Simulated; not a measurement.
# SiP+ (singlet): correlated methods under varied settings at distance Si1–P2 = 3.656 Å

Aim: run SiP+ (singlet) at one geometry under a spread of methods and options, and see what each costs and gives.

Program: an electronic-structure code, Gaussian basis. Level of theory: the settings change from run to run. These are calculated values, not measurements.

25 further runs of the same task are left out: 1 for a known fault of the program, 19 that didn't finish, 5 set aside as unsound or not needed.

## Step 1: What is computed

The geometry derives from a PBE0/def2-TZVP stationary point (not a proven minimum). One bond is set to the value named and the two fragments are kept rigid.

2 atoms, charge 1, spin multiplicity 1.

Atoms are counted from 1 here; the program's logs count them from 0.

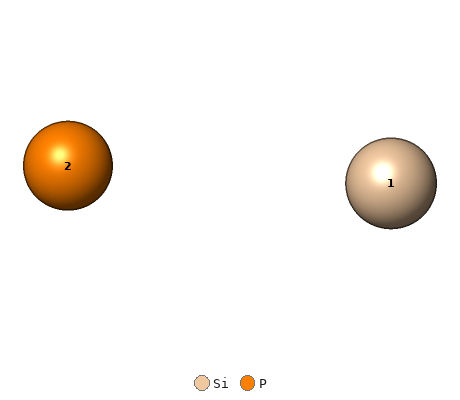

The structure; silicon light orange, phosphorus orange; atoms are numbered from 1 in the order of the file.

## Step 2: CISDT/6-31G

in.yaml

```yaml
crystal:
  periodic: [false, false, false]
  atoms:
    - {symbol: Si, position_ang: [0.000000, 0.000000, 0.000000]}
    - {symbol: P, position_ang: [0.000000, 0.000000, 3.656000]}
basis:
  gaussian: {orbitals: 6-31G, point_charges: [{charge: 1.00, position_ang: [4.074, 0.750, 0.554]}]}
total_charge: 1
correlation: {active_space: {ras: {orbitals: [4, 0, 12], electrons: 8, max_holes: 3, max_particles: 3}, fixed_orbitals: true}}
```

The run is started by

```
$ dft run in.yaml --threads 1 --pin off --events-out ev --progress --plain --max-ram 2393MiB
```

The log of the run:

```text
Functional definition: HF
  name "HF"
  cite "Fock, Z. Phys. 61, 126 (1930) doi:10.1007/BF01340294"
  parent pbe
  exchange = exact_x
  correlation = 0
280 factors; integrals over basis functions are off by at most 1.8e-4 eV
mean field evaluation 1: about -17109.7436 eV, gradient 2.2e1 eV
mean field evaluation 2: about -17109.7446 eV, gradient 2.2e1 eV
mean field evaluation 4: about -17114.5091 eV, gradient 6.8e0 eV
mean field evaluation 8: about -17115.6259 eV, gradient 1.8e0 eV
mean field evaluation 16: about -17115.6739 eV, gradient 1.9e-6 eV
mean field evaluation 32: about -17115.6319 eV, gradient 1.2e0 eV
mean field evaluation 64: about -17114.6829 eV, gradient 3.0e0 eV
mean field evaluation 96: about -17115.6093 eV, gradient 4.3e-1 eV
mean field evaluation 128: about -17115.5777 eV, gradient 3.5e-1 eV
mean field -17115.67389200 eV, -628.9894141106 hartree, gradient 2.2e-6 eV, S^2 0.000000; 14 other end points of the search recorded, 0 dependent functions left out
reference -17115.67389200 eV, -628.9894141106 hartree; 14, 14 occupied and 12, 12 virtual orbitals, 280 factors
state -17119.21909404 eV, -629.1196978827 hartree
Total energy: -17119.21909404 eV, -629.1196978827 hartree
```

Run time: 0.6 s. Hardware: 1 thread of AMD EPYC 9R45, shared host.

From the report: 42,969 determinants.

## Step 3: CASSCF(4,6)/def2-mTZVP

in.yaml

```yaml
crystal:
  periodic: [false, false, false]
  atoms:
    - {symbol: Si, position_ang: [0.000000, 0.000000, 0.000000]}
    - {symbol: P, position_ang: [0.000000, 0.000000, 3.656000]}
basis:
  gaussian: {orbitals: def2-mTZVP}
total_charge: 1
correlation: {active_space: {window: {electrons: 4, orbitals: 6}}}
accuracy: high
output: {forces: true}
```

Launched as before.

The log of the run, shortened:

```text
Functional definition: HF
  name "HF"
  cite "Fock, Z. Phys. 61, 126 (1930) doi:10.1007/BF01340294"
  parent pbe
[...]
630 factors; integrals over basis functions are off by at most 3.4e-9 eV
[...]
mean field -17119.91676019 eV, -629.1453366404 hartree, gradient 2.2e-8 eV, S^2 0.000000; 12 other end points of the search recorded, 0 dependent functions left out
reference -17119.91676019 eV, -629.1453366404 hartree; 14, 14 occupied and 30, 30 virtual orbitals, 630 factors
state -17122.64260782 eV, -629.2455096933 hartree
[...]
Total energy: -17122.64260782 eV, -629.2455096933 hartree
Atom 0 at     0.000000     0.000000     0.000000 Å, force     0.000000     0.000000     0.670563 eV/Å
Atom 1 at     0.000000     0.000000     3.656000 Å, force    -0.000000    -0.000000    -0.670563 eV/Å
Dipole moment:     0.000000     0.000000    -1.134365 e Å
```

Wall time 11 s (1 thread of AMD EPYC 9R45, shared host).

From the report: 225 determinants; active occupations 1.93, 1.00, 1.00, 0.04, 0.03, 0.01.

## Step 4: CCSDT(Q)/B on UHF/6-31G

in.yaml

```yaml
crystal:
  periodic: [false, false, false]
  atoms:
    - {symbol: Si, position_ang: [0.000000, 0.000000, 0.000000]}
    - {symbol: P, position_ang: [0.000000, 0.000000, 3.656000]}
basis:
  gaussian: {orbitals: 6-31G}
total_charge: 1
magnetization: {spin_polarized: true, initial_magnetization: 0}
correlation: {method: ccsdt_q_b, electrons: all}
scf: {omitted_lower_state_checks: [cluster_reference]}
```

Launched as before.

The log of the run, shortened:

```text
Functional definition: HF
  name "HF"
  cite "Fock, Z. Phys. 61, 126 (1930) doi:10.1007/BF01340294"
  parent pbe
[...]
486 factors; integrals over basis functions are off by at most 3.0e-8 eV
[...]
mean field -17121.49091979 eV, -629.2031859390 hartree, gradient 2.9e-6 eV, S^2 2.008880; 28 other end points of the search recorded, 0 dependent functions left out
reference -17121.49091979 eV, -629.2031859390 hartree; 14, 14 occupied and 12, 12 virtual orbitals, 486 factors
second order -1.14188705 eV of doubles, -0.00000000 eV of singles
cycle   1  -1.47455222 eV  change   -3.3e-1 eV  update   7.3e-2
[...]
cycle  74  -2.60054437 eV  change    8.4e-8 eV  update   1.0e-6
perturbative correction -0.02562591 eV, -0.0009417348 hartree
WARN: in the space of 8 natural orbitals, full CI finds another state of this spin 0.176 eV below this run's state, or below the method's energy where it doesn't find this run's state
WARN: the results are in doubt because among natural orbitals full CI differs from the method by +1.523 eV
Total energy: -17124.11709007 eV, -629.2996959166 hartree
In doubt: among natural orbitals full CI differs from the method by +1.523 eV
Checks for a lower state left out: cluster_reference
```

It took 40 s on 1 thread of AMD EPYC 9R45, shared host; peak memory 1.1 GiB.

From the report: ⟨S²⟩ of the determinant 2.009 (pure singlet: 0.00); correlation -2.6262 eV; T1 0.019; largest double amplitude 0.70. The determinant is far from a pure spin state, so its energy mixes those of several spin states (harmless only where they are near-degenerate, as at dissociation). The program marks this result as in doubt; its last lines say why.

## Step 5: All runs side by side

 † marks a result that the program doubts.

```tsv
level	correlated	functions	energy (eV)	time
CISDT/6-31G (beside a point charge)	outside noble gas	26	-17119.2191	0.6 s
CASSCF(4,6)/def2-mTZVP		44	-17122.6426	11 s
CCSDT(Q)/B on UHF/6-31G †	all	26	-17124.1171	40 s
```

## Step 6: Results

| quantity | value |
| --- | --- |
| runs | 3 |
| quickest | CISDT/6-31G (beside a point charge), 0.6 s |
| slowest | CCSDT(Q)/B on UHF/6-31G †, 40 s |

**Reading.** Total energies in different bases, with other cores or another treatment of relativity can't be set against each other. CCSDT(Q)/B on UHF/6-31G † took 66 times as long as CISDT/6-31G (beside a point charge); the jobs differ in more than the method.
